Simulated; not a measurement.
## KI (Pm-3m): phonon inputs changed

Aim: a phonon run on KI (Pm-3m) at the usual settings, then tests of other inputs against it.

Program: an electronic-structure code. Level of theory: DFT LDA, scalar-relativistic, plane waves, PAW; PAW set soft_1. Results are calculated unless marked as measured.

## (1) The starting structure

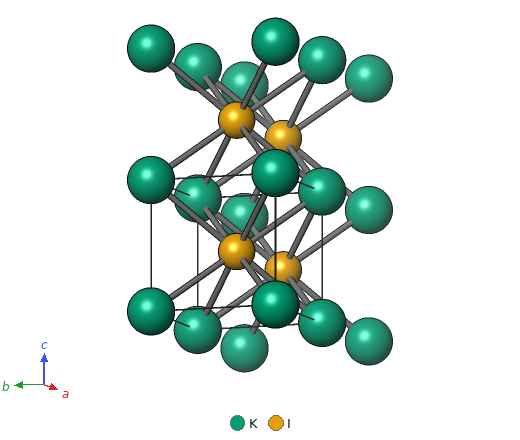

The cell as given, from a free direction (potassium teal, iodine orange). 2×1×2 cells are drawn. Some periodic images of atoms are drawn too.

## (2) Zone-centre response

The cell comes from relaxations at this level that are not shown. The zone centre comes first: it holds the modes that light can see, as far as symmetry allows. The response to a homogeneous field gives the Born charges and the dielectric tensor, and its change with displacement the Raman tensors.

input.yaml

```yaml
crystal:
  lattice:
    - [4.1212984288, 0.0, 0.0]
    - [0.0, 4.1212984288, 0.0]
    - [0.0, 0.0, 4.1212984288]
  atoms:
    - { symbol: K, position: [0.0, 0.0, 0.0] }
    - { symbol: I, position: [0.5, 0.5, 0.5] }
kpoints:
  mp_grid: { grid: [8, 8, 8] }
hamiltonian:
  xc: lda
  pseudopotentials: { kind: paw, paw: { folder: soft_1 }, xc_functional: pbe }
scf:
  occupations: { method: fixed }
output:
  eigenvalues: true
phonons:
  method: dfpt
  dielectric: true
  rigid_motions: translations
  raman: true
```

Launch:

```console
> dft run input.yaml --threads 4 --pin off --max-ram 10240MiB --backend cpu --events-out ev --progress --plain --runs-dir out
```

Numbers of over 12 decimals in the logs are rounded to 6 here.

Output:

```text
Engine: dft, aarch64-unknown-linux-gnu
Pseudopotentials: kind: paw
Pseudopotential: K, paw, valence charge 9, recommended cutoff 420 eV (normal), soft_1/K.paw
Pseudopotential: I, paw, valence charge 17, recommended cutoff 420 eV (normal), soft_1/I.paw
Functional definition: SPW92
  exchange = slater_x
  correlation = pw_c
Crystal: 2 atoms, lattice volume = 70.001 Å³
Basis set: ecut = 420 eV, 1357 PW (Γ), exchange–correlation on 60×60×60 points (8 copies of the dense FFT grid, shifted against one another)
Bands: 17, of which v1, the nominal top of the filled ones, is band 13 counted from 1 (12 counted from 0)
Symmetry: 48 space group operations
k-points: 75 of 512 (irreducible under 8 space group operations, time reversal used)
Non-local potential: K, projectors of the file, l = 0: 3, l = 1: 2, l = 2: 2
Non-local potential: I, projectors of the file, l = 0: 2, l = 1: 2, l = 2: 2, l = 3: 1
PAW form: soft (Blöchl's): semilocal exchange-correlation on the pseudo side does not see the compensation charge
PAW frozen core: K, regenerated for the run's functional, and the local potential with it (the file was generated under x = pbe(κ = 0.804, μ = 0.219515), c = pbe(β = 0.066725))
PAW frozen core: I, regenerated for the run's functional, and the local potential with it (the file was generated under x = pbe(κ = 0.804, μ = 0.219515), c = pbe(β = 0.066725))
PAW one-centre angular grid: K, 110 points (default); XC on 64 Gauss nodes
PAW one-centre angular grid: I, 590 points (default); XC on 64 Gauss nodes
Initial density: superposition of atomic densities (chi_scale 0.1, normalization cell, long waves kept (reshape's long-wave potential 0.00 eV rms))
Initial wavefunctions: pseudopotential atomic-orbital guess
Functional: x = slater, c = lda
SCF iter   1: F=—  HF=-8856.382701 eV  |F-HF|=—  |Δ(HF+E_count)|=         —  Δρ=4.63e-2  dr2=3.00e0  ethr=3.10e-3  ⟨swp⟩=4.1  Hψ=5768  notcnv=0  defer=114
preconditioner: auto → Resta (q_TF=auto, 2.313 Å⁻¹)  ε∞=3.3  [insulator: Δε(μ)=1.805 eV  Ē_g=8.336 eV  n_scr=18 (ndim 8)  ℏωp=12.6 eV  f_vac=0.000  ε∞_Penn≈3.3]
SCF iter   2: F=—  HF=-8855.280237 eV  |F-HF|=—  |Δ(HF+E_count)|=    1.10e0  Δρ=1.55e-2  dr2=4.14e-1  ethr=3.10e-3  ⟨swp⟩=3.1  Hψ=2983  notcnv=0  defer=126
SCF iter   3: F=—  HF=-8855.116559 eV  |F-HF|=—  |Δ(HF+E_count)|=   1.64e-1  Δρ=4.99e-3  dr2=2.25e-2  ethr=1.59e-3  ⟨swp⟩=3.5  Hψ=2441  notcnv=0  defer=136
SCF iter   4: F=—  HF=-8855.113365 eV  |F-HF|=—  |Δ(HF+E_count)|=   3.19e-3  Δρ=1.07e-3  dr2=1.23e-3  ethr=8.66e-5  ⟨swp⟩=3.5  Hψ=2110  notcnv=0  defer=141
SCF iter   5: F=—  HF=-8855.113092 eV  |F-HF|=—  |Δ(HF+E_count)|=   2.73e-4  Δρ=1.93e-4  dr2=2.19e-5  ethr=4.73e-6  ⟨swp⟩=2.0  Hψ=2052  notcnv=0  defer=141
SCF iter   6: F=—  HF=-8855.113113 eV  |F-HF|=—  |Δ(HF+E_count)|=   2.09e-5  Δρ=3.72e-5  dr2=9.49e-7  ethr=8.41e-8  ⟨swp⟩=2.3  Hψ=2429  notcnv=0  defer=138
SCF iter   7: F=—  HF=-8855.113114 eV  |F-HF|=—  |Δ(HF+E_count)|=   9.45e-7  Δρ=4.52e-6  dr2=1.56e-8  ethr=3.65e-9  ⟨swp⟩=3.0  Hψ=2393  notcnv=0  defer=131
SCF iter   8: F=—  HF=-8855.113114 eV  |F-HF|=—  |Δ(HF+E_count)|=   1.50e-9  Δρ=8.62e-7  dr2=4.57e-10  ethr=5.99e-11  ⟨swp⟩=2.0  Hψ=2250  notcnv=0  defer=131
SCF iter   9: F=-8855.113114 eV  HF=-8855.113114 eV  |F-HF|=7.28e-12  |Δ(HF+E_count)|=  3.42e-10  Δρ=1.19e-7  dr2=7.97e-12  ethr=1.00e-12  ⟨swp⟩=12.7  Hψ=9778  notcnv=0
SCF 1 converged in 9 iterations: F = -8855.113114 eV  dr2 = 7.97e-12
  greatest PAW one-centre occupation: 0.999 electrons in one spin orbital (limit 2), on the I atom at site 1 (counted from 0), in its partial waves of l = 2
DFPT response loops at Γ: preconditioner auto → none (the input reference at scf.mixing.eps_inf says where Resta's filter doesn't serve); β = 0.50; Broyden in place of MSR1
── the response to a field inside a basis, on 10×10×10 k-points: an SCF that follows is theirs, and a resumed run solves both again ──
Bands: 14, of which v1, the nominal top of the filled ones, is band 13 counted from 1 (12 counted from 0)
k-points: 35 of 1000
Initial density: handed on by an earlier stage of this run
Initial wavefunctions: pseudopotential atomic-orbital guess (no wavefunctions were taken with the density)
Eigensolver: Dense (35 Hₖ)
SCF iter   1: F=—  HF=-8855.106580 eV  |F-HF|=—  |Δ(HF+E_count)|=         —  Δρ=9.04e-5  dr2=1.23e-6  ethr=1.00e-1
preconditioner: auto → Resta (q_TF=auto, 2.313 Å⁻¹)  ε∞=2.8  [insulator: Δε(μ)=3.657 eV  Ē_g=12.482 eV  n_scr=18 (ndim 8)  ℏωp=16.6 eV  f_vac=0.021  ε∞_Penn≈2.8]
SCF iter   2: F=—  HF=-8855.106581 eV  |F-HF|=—  |Δ(HF+E_count)|=   5.84e-7  Δρ=4.60e-5  dr2=3.18e-7  ethr=4.74e-9
SCF iter   3: F=—  HF=-8855.106581 eV  |F-HF|=—  |Δ(HF+E_count)|=   3.08e-7  Δρ=5.76e-6  dr2=1.21e-8  ethr=1.22e-9
SCF iter   4: F=—  HF=-8855.106581 eV  |F-HF|=—  |Δ(HF+E_count)|=   4.46e-9  Δρ=8.41e-7  dr2=5.49e-10  ethr=4.67e-11
SCF iter   5: F=-8855.106581 eV  HF=-8855.106581 eV  |F-HF|=9.09e-12  |Δ(HF+E_count)|=  2.02e-10  Δρ=1.41e-7  dr2=1.51e-11  ethr=2.11e-12
SCF 1 converged in 5 iterations: F = -8855.106581 eV  dr2 = 1.51e-11
DFPT response loops at Γ: mixed as the last ones told, above
DFPT response loops at Γ: mixed as the last ones told, above
SCF converged after 9 iterations
Free energy (F): -8855.113114 eV
Harris-Foulkes:  -8855.113114 eV  (|F-HF|=7.28e-12)
Internal energy: -8855.113114 eV  (E = F + TS)
E sigma→0 (E₀):  -8855.113114 eV
Fermi energy:    4.893674 eV
--- Per-component energies (eV) ---
  E_band       = -471.542098
  E_kinetic    = 415.286332
  E_local      = -2684.461545  (includes V_loc(G=0)·N_el)
  E_nonlocal   = 138.048566
  E_hartree    = 1150.371405
  E_xc         = -241.228766
  E_vxc        = -276.014858  (∫ρ·V_xc dr)
  E_paw        = -5371.490994  (= ΣΔE_a)
  E_vpaw       = -365.140997  (= ΣTr[D̂ρ^β])
  E_aug_tail   = -0.002457  (compensation charges beyond the density's cutoff)
  E_ewald      = -2262.674346
  E_core_change = 1.038691  (= ΣΔE_core)
  E_smearing   = -0.000000  (= −TS)
  E_closure    = 0.000000  (closes the sum)
  Σ components = -8855.113114   (vs F -8855.113114, Δ=0.00e0)
--- Band table (eV; the first three rows and the last of 75) ---
  k-point 0: bands = [... 9 lower, -6.7266, 4.4536, 4.4536, 4.4536, 8.2159, 9.1788, 9.1788, 13.2545]
  k-point 1: bands = [... 9 lower, -6.6380, 3.9361, 4.4615, 4.4615, 8.6138, 9.2998, 9.6808, 13.1931]
  k-point 2: bands = [... 9 lower, -6.4459, 3.0228, 4.4802, 4.4802, 9.2894, 9.6569, 10.9225, 13.1282]
  k-point 74: bands = [... 9 lower, -6.0075, 2.8036, 2.8036, 2.8036, 10.3878, 10.3878, 10.3878, 13.9785]
--- Phonons (Γ-DFPT): 2 representative perturbations + reference, on 75 of 512 k-points (Σ response iterations 6) ---
  k mesh reduced under 8 symmetry operations, with k and −k counted as one. Each operation leaves every solved perturbation unchanged. A smaller set is not considered because the run solves the response to a homogeneous field
  ASR residual: 1.014e-5 → 0.000e0 eV/Å²; symmetrization residual: 9.463e-6 eV/Å²
  ASR residual per site (eV/Å²): 9.39e-6 1.01e-5
  Γ frequencies (cm⁻¹): 0.00 0.00 0.00 88.12 88.12 88.12
  ε∞ (high-frequency dielectric tensor):
        3.575312     0.000000     0.000000
        0.000000     3.575312     0.000000
        0.000000     0.000000     3.575312
  ε⁰ (static dielectric tensor: ions relaxed, cell fixed):
        8.123367     0.000000     0.000000
        0.000000     8.123367     0.000000
        0.000000     0.000000     8.123367
  ε⁰ − ε∞ (ionic part):
        4.548055     0.000000    -0.000000
        0.000000     4.548055     0.000000
       -0.000000     0.000000     4.548055
  softest optical mode at Γ: 88.12 cm⁻¹; the repairs (sum rule, projections) moved no ω² at Γ by more than (0.68 cm⁻¹)²
  Born effective charges Z* (e; rows j = field, columns β = displacement):
    site 0:
         1.22541    0.00000    0.00000
         0.00000    1.22541    0.00000
        -0.00000    0.00000    1.22541
    site 1:
        -1.22541   -0.00000    0.00000
        -0.00000   -1.22541   -0.00000
         0.00000    0.00000   -1.22541
  Z* charge neutrality: 9.866e-4 e pre-enforcement
  solved inside a basis spanned on kpoints, on 10×10×10 k-points: ε∞ is read to err by 9.6e-3, Z* by 1.8e-2 e (field_mesh: kpoints solves on kpoints); Z* is corrected for what the basis lacks
  Raman tensors (in the event stream and the table raman_tensors.tsv): an entry may err by 1.3e-3 Å², one of the second-order susceptibility by 1.3e-19 pm/V (basis, points and sum rule); their sum over the sites missed zero by 6.397e-21 Å² ahead of its enforcement
  optical modes at Γ without the LO–TO term, one row a degenerate level:
      ω (cm⁻¹)  modes    IR ((D/Å)²/amu)  static Raman (Å⁴/amu)  depolarisation
         88.12      3             3.4772                 0.0000               —
  optical modes at Γ + LO–TO along q̂ = [1.0000, 0.0000, 0.0000]:
      ω (cm⁻¹)  modes    IR ((D/Å)²/amu)  static Raman (Å⁴/amu)  depolarisation
         88.12      2             2.3181                 0.0000               —
        132.83      1             1.1591                 0.0000               —
  optical modes at Γ + LO–TO along q̂ = [0.0000, 1.0000, 0.0000]:
      ω (cm⁻¹)  modes    IR ((D/Å)²/amu)  static Raman (Å⁴/amu)  depolarisation
         88.12      2             2.3181                 0.0000               —
        132.83      1             1.1591                 0.0000               —
  optical modes at Γ + LO–TO along q̂ = [0.0000, 0.0000, 1.0000]:
      ω (cm⁻¹)  modes    IR ((D/Å)²/amu)  static Raman (Å⁴/amu)  depolarisation
         88.12      2             2.3181                 0.0000               —
        132.83      1             1.1591                 0.0000               —
```

It took 64 s on 4 threads of Arm Neoverse V1, shared host; peak memory 0.88 GiB; 4.1 min of CPU time.

This step gave:

```
gap on the k-mesh                                       : 3.322 eV
volume per atom                                         : 35.00 Å³
sum-rule residual before enforcement                    : 1.01e-5 eV/Å²
miss of the charge sum rule                             : 9.87e-4 e
estimated error of the dielectric tensor                : 0.009610
estimated error of the Born charges                     : 0.01808 e
point group                                             : m-3m
highest optical mode at the zone centre (no LO-TO term) : 88.12 cm⁻¹
lowest optical zone-centre mode                         : 88.12 cm⁻¹
mean high-frequency dielectric constant                 : 3.575
largest Born charge (third of the trace)                : 1.225 e
mean static dielectric constant                         : 8.123
top of the zone-centre spectrum with the field          : 132.8 cm⁻¹
```

Without the LO-TO term. Patterns of degenerate modes are one choice out of their space. Modes at Γ, with each element's share of the kinetic energy:

| mode | frequency (cm⁻¹) | symmetry | K % | I % |
| --- | --- | --- | --- | --- |
| 1 | 0.0 | acoustic | 24 | 76 |
| 2 | 0.0 | acoustic | 24 | 76 |
| 3 | 0.0 | acoustic | 24 | 76 |
| 4 | 88.1 | T1u | 76 | 24 |
| 5 | 88.1 | T1u | 76 | 24 |
| 6 | 88.1 | T1u | 76 | 24 |

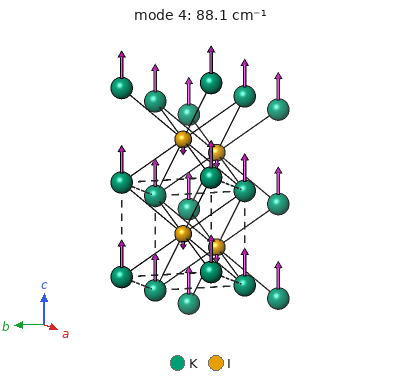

Displacement patterns of mode 4 at Γ; arrows are exaggerated. 2×1×2 cells are drawn. Some periodic images of atoms are drawn too.

Before it was imposed, the acoustic sum rule was missed by 1.0e-5 eV/Å² and the charge sum rule by 9.9e-4 e. Small misses are needed for a sound result but don't prove that mesh and cutoff are converged. The lowest optical mode is real, 88.1 cm⁻¹.

## (3) Response at finite wavevector

Stability and thermal properties need the whole zone. Linear response on a 4×4×4 q mesh gives force constants as far as a supercell of that size would, and the tensors from the zone-centre run are typed in so that the long-range dipole term is interpolated apart.

input.yaml, the sections that differ from step 2:

```yaml
phonons:
  method: dfpt
  qmesh: [4, 4, 4]
  temperatures: { t_max: 1000, t_step: 50 }
  qpath:
    path:
      - [[0.0, 0.0, 0.0], [0.0, 0.5, 0.0], [0.5, 0.5, 0.0], [0.0, 0.0, 0.0], [0.5, 0.5, 0.5], [0.0, 0.5, 0.0]]
      - [[0.5, 0.5, 0.5], [0.5, 0.5, 0.0]]
    npoints: 10
  non_analytic_term:
    high_frequency_dielectric_tensor: [[3.5753, 0.0, 0.0], [0.0, 3.5753, 0.0], [0.0, 0.0, 3.5753]]
    born_effective_charges:
      - { species: K, tensor: [[1.2254, 0.0, 0.0], [0.0, 1.2254, 0.0], [0.0, 0.0, 1.2254]] }
      - { species: I, tensor: [[-1.2254, 0.0, 0.0], [0.0, -1.2254, 0.0], [0.0, 0.0, -1.2254]] }
    source: "zone-centre run at this cell"
# crystal, kpoints, hamiltonian, scf, output: as in step 2
```

Output:

```text
[...]
Crystal: 2 atoms, lattice volume = 70.001 Å³
Basis set: ecut = 420 eV, 1357 PW (Γ), exchange–correlation on 60×60×60 points (8 copies of the dense FFT grid, shifted against one another)
Bands: 17, of which v1, the nominal top of the filled ones, is band 13 counted from 1 (12 counted from 0)
Symmetry: 48 space group operations
k-points: 35 of 512
[...]
SCF iter   1: F=—  HF=-8856.382678 eV  |F-HF|=—  |Δ(HF+E_count)|=         —  Δρ=4.63e-2  dr2=3.00e0  ethr=3.10e-3  ⟨swp⟩=4.2  Hψ=2695  notcnv=0  defer=51
[...]
SCF iter   9: F=-8855.113114 eV  HF=-8855.113114 eV  |F-HF|=1.27e-11  |Δ(HF+E_count)|=  4.35e-10  Δρ=1.23e-7  dr2=8.65e-12  ethr=1.00e-12  ⟨swp⟩=10.9  Hψ=4815  notcnv=0
SCF 1 converged in 9 iterations: F = -8855.113114 eV  dr2 = 8.65e-12
[...]
NSCF: frozen V_eff on 35 k-points
[...]
DFPT response loops at q = (0, 0, 0) (fractional): preconditioner auto → none (the input reference at scf.mixing.eps_inf says where Resta's filter doesn't serve); β = 0.50; Broyden in place of MSR1
[...]
SCF converged after 9 iterations
Free energy (F): -8855.113114 eV
[...]
Internal energy: -8855.113114 eV  (E = F + TS)
E sigma→0 (E₀):  -8855.113114 eV
Fermi energy:    4.893674 eV
[...]
--- Band table (eV; the first three rows and the last of 35) ---
  k-point 0: bands = [... 9 lower, -6.7266, 4.4536, 4.4536, 4.4536, 8.2159, 9.1788, 9.1788, 13.2545]
  k-point 1: bands = [... 9 lower, -6.6380, 3.9361, 4.4615, 4.4615, 8.6138, 9.2998, 9.6808, 13.1931]
  k-point 2: bands = [... 9 lower, -6.4459, 3.0228, 4.4802, 4.4802, 9.2894, 9.6569, 10.9225, 13.1282]
  k-point 34: bands = [... 9 lower, -6.0075, 2.8036, 2.8036, 2.8036, 10.3878, 10.3878, 10.3878, 13.9785]
--- Phonons (Γ-DFPT): 2 representative perturbations + reference (Σ response iterations 6) ---
  ASR residual: 1.186e-5 → 0.000e0 eV/Å²; symmetrization residual: 4.855e-6 eV/Å²
  ASR residual per site (eV/Å²): 3.63e-6 1.19e-5
  Γ frequencies (cm⁻¹): 0.00 0.00 0.00 88.12 88.12 88.12
--- Phonons (arbitrary-q DFPT): 10 irreducible q on the 4×4×4 mesh ---
  q = [0.0000, 0.0000, 0.0000] (star 1, of the zone-centre solve; hermiticity 1.14e-5, symmetrization 1.06e-10): 0.00 0.00 0.00 88.12 88.12 88.12
  q = [0.0000, 0.0000, 0.2500] (star 6, 4 solved perturbations in 640 linear systems a pass and spin channel, the states on 200 of 512 k-point pairs; hermiticity 2.11e-6, symmetrization 2.32e-11): 24.08 24.08 58.91 81.87 81.87 135.44
[...]
q = [0.0000, 0.2500, -0.5000] (star 12, 6 solved perturbations on 200 of 512 k-point pairs; hermiticity 1.53e-6, symmetrization 6.17e-13): 33.60 61.03 70.40 71.41 95.77 117.77
[...]
sum rule: each row above includes the acoustic sum rule's correction from the zone centre's row sums; it moved no ω² by more than (0.16 cm⁻¹)²
  mesh force constants: q→R imaginary residual 1.56e-18; ASR residual 1.186e-5 → 0.000e0 eV/Å²; symmetrization residual 4.441e-16 eV/Å²
  interpolated dispersion: 63 rows × 6 modes
  density of states and harmonic sums: on the 16×16×16 q-mesh, interpolated from the force constants of a 4×4×4 supercell (with the dipole–dipole term of supplied tensors)
  largest difference from the sums on the solved wave vectors: F 1.17e-2 eV, S 1.57e-5 and C_V 3.97e-6 eV/K
  zero-point energy: 0.028164 eV/cell   skipped modes (ω ≤ 0): 3   left out of the sums: 1.22e-4 of the cell's modes: C_V's classical limit lies that fraction below 3 k_B per atom; for a crystal, a wire or a layer, F and S can be off by more, and a phonons.interpolated_qmesh denser along its periods is the remedy for the sampling
```

It took 2.7 min on 4 threads; peak memory 1.2 GiB.

Numbers from this step:

```
sum-rule residual before enforcement                    : 1.19e-5 eV/Å²
lowest frequency on the path                            : 0 cm⁻¹
highest frequency on the path or at a solved wavevector : 137.5 cm⁻¹
mean frequency                                          : 75.7 cm⁻¹
Debye temperature (second moment)                       : 149 K
logarithmic mean frequency                              : 70.4 cm⁻¹
lowest mode on the q mesh (acoustic modes at Γ apart)   : 24.08 cm⁻¹
zero-point energy per atom                              : 14.08 meV
heat capacity at 300 K                                  : 24.64 J/(mol atoms K)
vibrational entropy at 300 K                            : 52.19 J/(mol atoms K)
```

Frequencies (cm⁻¹) solved at each irreducible wavevector; negative means imaginary. Frequencies by wavevector, by row:

| q in reciprocal lattice units | star | mode 1 | mode 2 | mode 3 | mode 4 | mode 5 | mode 6 |
| --- | --- | --- | --- | --- | --- | --- | --- |
| 0 0 0 | 1 | 0 | 0 | 0 | 88.1 | 88.1 | 88.1 |
| 0 0 0.25 | 6 | 24.1 | 24.1 | 58.9 | 81.9 | 81.9 | 135.4 |
| 0 0 -0.5 | 3 | 37.9 | 37.9 | 73.1 | 73.1 | 81.9 | 137.5 |
| 0 0.25 0.25 | 12 | 28.6 | 50.3 | 66.7 | 77.2 | 98.8 | 113.9 |
| 0 0.25 -0.5 | 12 | 33.6 | 61 | 70.4 | 71.4 | 95.8 | 117.8 |
| 0 -0.5 -0.5 | 3 | 28.1 | 65.7 | 65.7 | 69.7 | 108.4 | 108.4 |
| 0.25 0.25 0.25 | 8 | 54.5 | 54.5 | 66.9 | 94.2 | 94.2 | 101.4 |
| 0.25 0.25 -0.5 | 12 | 58.9 | 59.5 | 68.7 | 88.5 | 94.4 | 109.4 |
| 0.25 -0.5 -0.5 | 6 | 57.5 | 68.7 | 68.7 | 88 | 105.4 | 105.4 |
| -0.5 -0.5 -0.5 | 1 | 71.6 | 71.6 | 71.6 | 102.4 | 102.4 | 102.4 |

Symmetry leaves 10 wavevectors to solve. The lowest mode among them, the acoustic zeros apart, lies at q = (0, 0, 0.25) and is real, 24.1 cm⁻¹.

[end of part 1 of 3]

[Logs are printed without paths, hosts, clocks, repeated set-up lines and the standing remarks that a program may print on its own settings, such as how far it seeks lower states.]

[Hosts, paths, dates, database ids (printed as entryN), source tags and the programs' standing remarks are cut or masked in the printed files.]
